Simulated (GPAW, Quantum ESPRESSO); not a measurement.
# Near-edge structure at the K K edge of KAgF3 (Cmmm), part 2 of 2

What does one-electron theory with a core hole give for the K K edge of KAgF3 (Cmmm)?

GPAW 26.7.0; X-ray absorption from dipole matrix elements to empty bands, plane-wave PAW LDA.

So far. Step 2 (The field without a hole): The mesh shows no gap, so the system is treated as a metal and the core electron is put at the Fermi level (neutral cell). Step 3 (Spectrum without a core hole, K atom 2): Main maxima below 30 eV (height): 7.6 eV (0.98), 12.3 eV (3.13) and 20.0 eV (1.13). A K edge sees empty p states on the absorber.

## (5) Spectrum with XCH, K atom 2

The holes are 6.1 Å apart. In GPAW the data set carries the hole's charge, so charge=0 means a charged cell and charge=-1 a neutral one. The excited electron is kept in the cell, where it fills the lowest empty states and screens the hole. After the field has converged, empty bands are computed with the density fixed and the dipole matrix elements are summed.

File xas.py:

```python
import numpy as np
from ase import Atoms
from ase.parallel import parprint, paropen
from gpaw import GPAW, PW, FermiDirac, Mixer, MixerDif, setup_paths
from gpaw.test import gen
setup_paths.insert(0, '.')
gen('K', name='fch1s', xcname='LDA', corehole=(1, 0, 1), write_xml=True)
from gpaw.mpi import world
world.barrier()

atoms = Atoms('Ag2K2F6',
    cell=[[3.093, -3.135, 4.15],
     [3.093, 3.135, 4.15],
     [-3.093, -3.135, 4.15]],
    scaled_positions=[[0.5, 0, 0.5],
     [0.5, 0.5, 0],
     [0, 0.25, 0.25],
     [0, 0.75, 0.75],
     [0.5, 0.25, 0.75],
     [0.5, 0.75, 0.25],
     [0, 0.25, 0.75],
     [0, 0.75, 0.25],
     [0.5, 0.75, 0.75],
     [0.5, 0.25, 0.25]],
    pbc=True)
atoms.calc = calc = GPAW(legacy_gpaw=True, mode=PW(500, force_complex_dtype=True), xc='LDA', setups={2: 'fch1s'},
    kpts={'size': (5, 5, 5), 'gamma': True}, occupations=FermiDirac(0.1),
    charge=-1, mixer=Mixer(0.1, 5, 50), maxiter=150,
    convergence={'density': 0.0001, 'eigenstates': 1e-6}, txt='scf.txt')
energy = atoms.get_potential_energy() + calc.get_reference_energy()
ef = calc.get_fermi_level()
out = dict(energy=energy, fermi=ef, forces=atoms.get_forces().tolist())
parprint(f'all-electron energy {energy:.4f} eV, Fermi level {ef:.4f} eV')
ev = np.array([[calc.get_eigenvalues(k, s) for k in range(len(calc.get_ibz_k_points()))] for s in range(calc.get_number_of_spins())])
out['homo'], out['lumo'], out['counts'] = ev[ev < ef].max(), ev[ev > ef].min(), sorted(set((ev < ef).sum((0, 2)).tolist()))
out['filled'] = (ev[:, 0] < ef).sum(1).tolist()

from ase.units import Ha
from gpaw.xas import dipole_matrix_elements
nb = int(calc.get_number_of_electrons() / 2) + 99
top, nb = nb, nb + 8 + nb // 12
nscf = calc.fixed_density(kpts={'size': (6, 6, 6), 'gamma': True}, nbands=nb,
    convergence={'bands': top, 'eigenstates': 1e-5}, maxiter=60, txt='nscf.txt')
cell = atoms.cell.array
ops = [cell.T @ U.T @ np.linalg.inv(cell.T) for U in nscf.wfs.kd.symmetry.op_scc]
E = np.arange(-6, 34, 0.1)
fwhm = np.interp(E, [4, 25], [0.9, 3.5])
Y, X, zero, highest = 0, 0, 1e9, 1e9
for spin in range(nscf.get_number_of_spins()):
    wfs = nscf.wfs
    A = dipole_matrix_elements(wfs.setups[2])
    eps = np.zeros((wfs.kd.nibzkpts, nb))
    d = np.zeros((3, A.shape[1], wfs.kd.nibzkpts, nb), complex)
    for kpt in wfs.kpt_u:
        if kpt.s == spin and 2 in kpt.P_ani:
            eps[kpt.k] = kpt.eps_n * Ha
            d[:, :, kpt.k] = (kpt.weight * wfs.nspins / 2) ** 0.5 * np.inner(A, kpt.P_ani[2])
    world.sum(eps)
    world.sum(d)
    T = np.einsum('amkn,bmkn->abkn', d, d.conj()).real
    T = sum(np.einsum('ai,ijkn,bj->abkn', R, T, R) for R in ops) / len(ops)
    empty = eps > ef
    zero, highest = min(zero, eps[empty].min()), min(highest, eps[:, top - 1].min())
    lines = [(eps, T, empty)] if spin == 0 else lines + [(eps, T, empty)]
for eps, T, empty in lines:
    f = np.einsum('aakn->akn', T).reshape(3, -1)
    x = eps.ravel() - zero
    w = np.interp(x, E, fwhm) / 2.35482
    g = np.exp(-0.5 * ((E[:, None] - x) / w) ** 2) / (w * (2 * np.pi) ** 0.5)
    Y = Y + (f * empty.ravel()) @ g.T
    X = X + (f * ~empty.ravel()) @ g.T
out.update(E=E.round(2).tolist(), xas=Y.tolist(), xes=X.tolist(), zero=zero, valid=highest - zero, nk=len(eps), nb=nb)
for i in range(0, len(E), 10):
    parprint(f'{E[i]:7.2f}', *(f'{v:10.3e}' for v in Y[:, i]))
import json
with paropen('out.json', 'w') as f:
    json.dump(out, f)
```

Launch:

```sh
> OMP_NUM_THREADS=1 mpirun -n 4 gpaw python xas.py
```

Numbers of over 12 decimals in the logs are rounded to 6 here.

Output:

```text
Input parameters:
  charge: -1
  convergence: {density: 0.0001,
                eigenstates: 1e-06}
  kpts: {gamma: True,
         size: (5, 5, 5)}
  maxiter: 150
  mixer: {backend: pulay,
          beta: 0.1,
          method: separate,
          nmaxold: 5,
          weight: 50}
  mode: {ecut: 500.0,
         force_complex_dtype: True,
         name: pw}
  occupations: {fixmagmom: False,
                name: fermi-dirac,
                width: 0.1}
  setups: {2: fch1s}

Initialize ...

[... PAW data sets ...]

Reference energy: -334184.968136  # eV

Spin-paired calculation

[... convergence settings ...]
Symmetries present (total): 4
  [... symmetry matrices ...]

125 k-points: 5 x 5 x 5 Monkhorst-Pack grid
27 k-points in the irreducible part of the Brillouin zone
       k-points in crystal coordinates                weights
   0:     0.00000000    0.00000000    0.00000000          1/125
   1:     0.20000000   -0.20000000    0.20000000          2/125
   2:     0.20000000    0.00000000    0.00000000          4/125
   3:     0.20000000    0.00000000    0.20000000          4/125
   4:     0.20000000    0.20000000   -0.20000000          2/125
   5:     0.20000000    0.20000000    0.00000000          4/125
   6:     0.20000000    0.20000000    0.20000000          2/125
   7:     0.40000000   -0.40000000    0.00000000          8/125
   8:     0.40000000   -0.40000000    0.40000000          2/125
   9:     0.40000000   -0.20000000   -0.20000000          8/125
          ...
  26:     0.40000000    0.40000000    0.40000000          2/125

Wave functions: Plane wave expansion
  Cutoff energy: 500.000 eV
  Number of coefficients (min, max): 4047, 4107
  Pulay-stress correction: 0.000000 eV/Ang^3 (de/decut=0.000000)
  Using FFTW library
  Wavefunction extrapolation:
    Improved wavefunction reuse through dual PAW basis

Occupation numbers: Fermi-Dirac:
  width: 0.1000  # eV

Eigensolver
   Davidson(niter=2)

Densities:
  Coarse grid: 32*32*32 grid
  Fine grid: 64*64*64 grid
  Total Charge: 0.000000

Density mixing:
  Method: separate
  Backend: pulay
  Linear mixing parameter: 0.1
  old densities: 5
  Width of damping distribution: 1.1
  Damping of long wavelength oscillations: 50

[... Hamiltonian set-up ...]
Number of atoms: 10
Number of atomic orbitals: 58
Number of bands in calculation: 58
Number of valence electrons: 95
Bands to converge: occupied

... initialized

Initializing position-dependent things.

Density initialized from atomic densities
Creating initial wave functions:
  58 bands from LCAO basis set

               F

             K      F

           F     F
                    Ag
        F      F
           Ag
             K

Atomic positions and initial magnetic moments

Positions:
   0 Ag     0.000000   -3.135000    4.150000    ( 0.0000,  0.0000,  0.0000)
   1 Ag     3.093000    0.000000    4.150000    ( 0.0000,  0.0000,  0.0000)
   2 K      0.000000    0.000000    2.075000    ( 0.0000,  0.0000,  0.0000)
   3 K      0.000000    0.000000    6.225000    ( 0.0000,  0.0000,  0.0000)
   4 F      0.000000   -3.135000    6.225000    ( 0.0000,  0.0000,  0.0000)
   5 F      3.093000    0.000000    6.225000    ( 0.0000,  0.0000,  0.0000)
   6 F     -1.546500   -1.567500    4.150000    ( 0.0000,  0.0000,  0.0000)
   7 F      1.546500    1.567500    4.150000    ( 0.0000,  0.0000,  0.0000)
   8 F      1.546500   -1.567500    8.300000    ( 0.0000,  0.0000,  0.0000)
   9 F      1.546500   -1.567500    4.150000    ( 0.0000,  0.0000,  0.0000)

Unit cell:
           periodic     x           y           z      points  spacing
  1. axis:    yes    3.093000   -3.135000    4.150000    32     0.1376
  2. axis:    yes    3.093000    3.135000    4.150000    32     0.1563
  3. axis:    yes   -3.093000   -3.135000    4.150000    32     0.1550

  Lengths:   6.051229   6.051229   6.051229
  Angles:   93.401145  61.479032  62.406639

Effective grid spacing dv^(1/3) = 0.1700

iter:   1   -52.867860
iter:   2   -51.813364   -1.36  -1.43
iter:   3   -50.839364   -1.39  -1.49
iter:   4   -50.655336   -2.03  -1.60
iter:   5   -50.605767   -2.24  -1.77
iter:   6   -50.587639   -2.79  -2.52
iter:   7   -50.584432c  -3.46  -2.80
iter:   8   -50.583383c  -4.49  -2.95
iter:   9   -50.581847c  -3.92  -3.26
iter:  10   -50.581866c  -5.68  -3.55
iter:  11   -50.581996c  -4.97  -3.60
iter:  12   -50.581838c  -4.92  -3.64
iter:  13   -50.581839c  -6.43c -4.29c

Converged after 13 iterations.

Dipole moment: (0.001410, 0.001429, -1.504690) |e|*Ang

Energy contributions relative to reference atoms: (reference = -334184.968136)

Kinetic:        +60.384165
Potential:      -57.977587
External:        +0.000000
XC:             -52.456496
Entropy (-ST):   -0.077392
Local:           -0.493226
SIC:             +0.000000
--------------------------
Free energy:    -50.620535
Extrapolated:   -50.581839

Showing only first 2 kpts
 Kpt  Band  Eigenvalues  Occupancy
  0    45      1.96507    2.00000
  0    46      4.00458    0.41384
  0    47      4.26240    0.03884
  0    48      4.46359    0.00528

  1    45      2.41947    2.00000
  1    46      3.15433    1.99845
  1    47      4.02916    0.33892
[...]
Fermi level: 3.87022

No gap
No difference between direct/indirect transitions

Forces in eV/Ang:
  0 Ag    0.00000    0.00000   -0.01893
  1 Ag    0.00000    0.00000    0.01893
  2 K     0.00000    0.00000   -0.00000
  3 K     0.00000    0.00000    0.00000
  4 F     0.00000    0.00000    0.00000
  5 F     0.00000    0.00000   -0.00000
  6 F     0.00000   -0.00000    0.00000
  7 F    -0.00000    0.00000    0.00000
  8 F     0.00000    0.00000    0.00000
  9 F    -0.00000   -0.00000    0.00000
Scalar-relativistic atomic LDA calculation for K (Potassium, Z=19)
Core hole in 1s state (1s occupation: 1.0)
600 radial gridpoints.
|------------------------------------------------|
|------------------------------------------------|
[... the atom generator's iteration count ...]

Energy contributions:
-------------------------
Kinetic:     +469.366302
XC:           -26.651020
Potential:   -910.221085
-------------------------
Total:       -467.505804

state      eigenvalue         ekin         rmax
-----------------------------------------------
1s^1.0 :  -137.009401   178.002510        0.053
2s^2.0 :   -14.952275    30.996296        0.308
2p^6.0 :   -12.557947    30.837461        0.248
3s^2.0 :    -1.923222     6.111175        1.010
3p^6.0 :    -1.291340     5.210461        1.046
4s^1.0 :    -0.332521     0.861316        3.154
-----------------------------------------------
(units: Bohr and Hartree)

Generating PAW setup
Kinetic energy of the core from tauc = 426.649692
Cutoffs:
rc(s)=2.120
rc(p)=2.090
rc(d)=1.770
rc(vbar)=2.070
rc(comp)=2.090
rc(nct)=2.120

Kinetic energy of the core states: 425.019867
Charge: 1.0
Core electrons: 9.0
Valence electrons: 9.0
Pseudo-core charge: 0.000157
Shape function alpha=2.289
Pseudo-electron charge 6.225162
state    eigenvalue         norm
--------------------------------
3s(2) :    -1.923222     0.851849
4s(1) :    -0.332521     0.979351
3p(6) :    -1.291340     0.590326
*p    :    -0.291340
*d    :     0.000000
--------------------------------

Diagonalizing with gridspacing h=0.050

state   all-electron     PAW
-------------------------------
3s:      -1.923222    -1.923900
3p:      -1.291340    -1.292876
*d:                   -0.316348
*f:                   -0.033378
-------------------------------
all-electron energy -334235.5500 eV, Fermi level 3.8702 eV
[...]
31.00  1.403e-06  1.263e-06  1.506e-06
  32.00  1.164e-06  1.034e-06  1.181e-06
  33.00  1.014e-06  8.965e-07  9.666e-07
```

The K K spectrum, K atom 2, excited-electron core hole (neutral cell) (energy from the lowest empty level; intensity scaled to a mean of 1 over the first 20 eV; polarised curves are means over the symmetry-equivalent atoms):

```csv
E (eV),isotropic,ε ∥ x,ε ∥ y,ε ∥ z
-2.0,0.00,0.00,0.00,0.00
-0.5,0.00,0.00,0.00,0.00
1.0,0.04,0.04,0.04,0.04
2.5,0.22,0.22,0.21,0.22
4.0,1.08,1.06,1.07,1.11
5.5,2.21,2.11,2.15,2.38
7.0,1.62,1.76,1.83,1.27
8.5,2.42,2.71,2.64,1.92
10.0,1.83,1.59,1.51,2.39
11.5,0.71,0.55,0.55,1.05
13.0,0.51,0.49,0.47,0.56
14.5,0.38,0.43,0.43,0.27
16.0,0.61,0.67,0.67,0.48
17.5,0.86,0.88,0.86,0.84
19.0,0.92,0.92,0.94,0.89
20.5,1.01,0.99,1.04,1.00
22.0,0.96,0.89,0.94,1.05
23.5,0.84,0.79,0.83,0.89
25.0,0.89,0.91,0.96,0.79
26.5,1.27,1.33,1.43,1.06
28.0,1.83,1.91,1.97,1.61
29.5,1.93,1.98,1.89,1.92
31.0,1.49,1.50,1.35,1.61
```

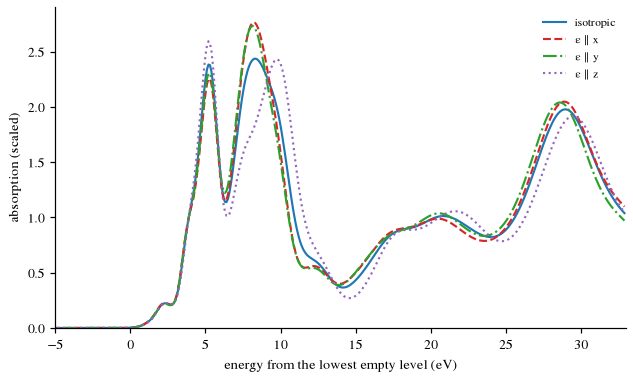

The K K edge, K atom 2, excited-electron core hole (neutral cell): main maxima at 5.2, 8.3 and 29.0 eV.

Main maxima below 30 eV (height): 5.2 eV (2.38), 8.3 eV (2.44), 20.8 eV (1.01) and 29.0 eV (1.98). 

The total-energy difference is 3610.60 eV. One term is added: -19.73 eV, since the hole is spin-paired here and a spin-polarised one costs that much less in the free atom (computed apart). The photon energy is then 3590.87 eV. The tabulated edge of the element is 3608.4 eV. The functional leaves an error in such absolute values: in the free atom LDA prices this hole 11.1 eV below PBE (computed apart), and PBE is itself good to a few eV.

## (6) With and without the hole

Both curves are counted from their own zero, so only the shift of weight within the empty states shows.

```
E (eV)  no hole   XCH
  -2.0     0.00  0.00
  -1.0     0.00  0.00
   0.0     0.00  0.00
   1.0     0.00  0.04
   2.0     0.00  0.20
   3.0     0.03  0.25
   4.0     0.15  1.08
   5.0     0.35  2.25
   6.0     0.49  1.38
   7.0     0.83  1.62
   8.0     0.92  2.40
   9.0     0.87  2.30
  10.0     1.43  1.83
  11.0     2.32  0.95
  12.0     3.06  0.63
  13.0     2.85  0.51
  14.0     1.88  0.37
  15.0     1.14  0.43
  16.0     0.69  0.61
  17.0     0.58  0.80
  18.0     0.77  0.89
  19.0     1.03  0.92
  20.0     1.13  0.98
  21.0     1.06  1.01
  22.0     0.97  0.96
  23.0     0.97  0.87
  24.0     1.01  0.82
  25.0     0.99  0.89
  26.0     0.91  1.11
  27.0     0.84  1.46
  28.0     0.90  1.83
  29.0     1.16  1.98
  30.0     1.59  1.81
  31.0     2.01  1.49
  32.0     2.23  1.20
```

With each curve scaled to its own mean, the area from −2 to 6 eV with the hole is 4.6 against 0.8, and the centre of weight from −1 to 20 eV moves by -2.6 eV: the hole pulls the absorber's empty states down.

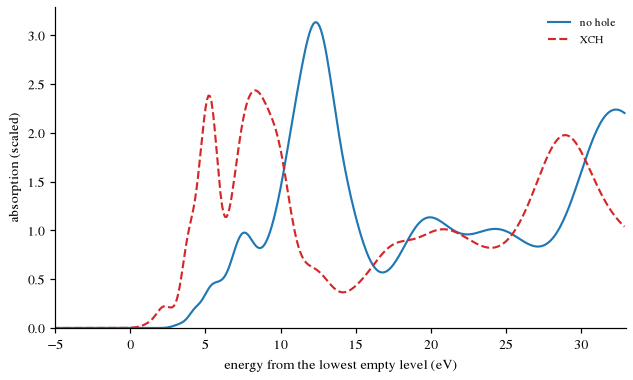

The K K edge with and without the core hole, each from its own zero; the highest intensity below 24 eV lies at 8.3 eV with the hole.

## (7) Runs not followed above

These runs aren't followed: redraws of a spectrum that repeat one shown, runs with a planted fault or a state judged unsound, or a program's part that gave no sound spectrum.

| program | step | status | elapsed |
| --- | --- | --- | --- |
| Quantum ESPRESSO | ground state | crashed | 11 s |

## (8) Summary of results

```yaml
absorber_and_edge: K K, atom 2 of the ground-state input (counted from 1)
surroundings: 8 F at 3.03 Å, 2 F at 3.09 Å and 2 F at 3.13 Å (distorted cuboctahedral, site symmetry mmm)
highest_intensity_below_24_ev: 8.3 eV above the zero, height 2.44
photon_energy_of_the_zero_with_the_added_terms: 3590.9 eV (raw 3610.6 eV; LDA puts this hole about 11 eV below PBE, itself good to a few eV)
```

In words: The K K edge of atom 2, with 8 F at 3.03 Å, 2 F at 3.09 Å and 2 F at 3.13 Å (distorted cuboctahedral, site symmetry mmm), has its highest intensity of the first 24 eV at 8.3 eV above the zero, near 3599 eV in photon energy (LDA puts this hole about 11 eV below PBE, itself good to a few eV), 2.4 times the mean level of the first 20 eV (Gaussian full width 0.9 eV up to 4 eV, rising linearly to 3.5 eV at 25 eV). With each curve scaled to its own mean, the area from −2 to 6 eV with the hole is 4.6 against 0.8, and the centre of weight from −1 to 20 eV moves by -2.6 eV: the hole pulls the absorber's empty states down. At the K K edge of atom 2 polarisation matters most near 10.4 eV, where the curves differ by 1.0 on this scale. The same cell was also set up in Quantum ESPRESSO; that part failed, was judged unsound or used a data set known to give false states; its runs are listed without their results. 1 further run of this session is left out of this account as redundant. The primitive cell holds an odd number of electrons, so a spin-paired run has to come out metallic; that is right for a metal, but some such compounds are magnetic or distorted insulators. The holes are only 6.1 Å apart, so the shape is probably not converged with cell size; no larger cell was run here. The mesh is coarse (0.24 Å⁻¹ between points), so small maxima may be mesh ripples. Lifetime broadening is put in by hand, and intensities beyond about 20 eV depend on it and on the partial waves. The structure is a published determination, not relaxed.

[Banner, clock and machine lines of the logs are left out without a mark of their own.]

[Logs are printed without paths, hosts, clocks, repeated set-up lines and the standing remarks that a program may print on its own settings, such as how far it seeks lower states.]

[Hosts, paths, dates, database ids (printed as entryN), source tags and the programs' standing remarks are cut or masked in the printed files.]

[Lists of maxima count a maximum above −3 eV only where it reaches 4 % of the highest in the window and stands out from its surroundings by 2 % of it (1.5 % where it reaches 55 %); shoulders and weaker maxima are passed over, and of the rest the first, up to two pre-edge ones and the few strongest are named.]

[This study's Quantum ESPRESSO runs used version 7.5.]
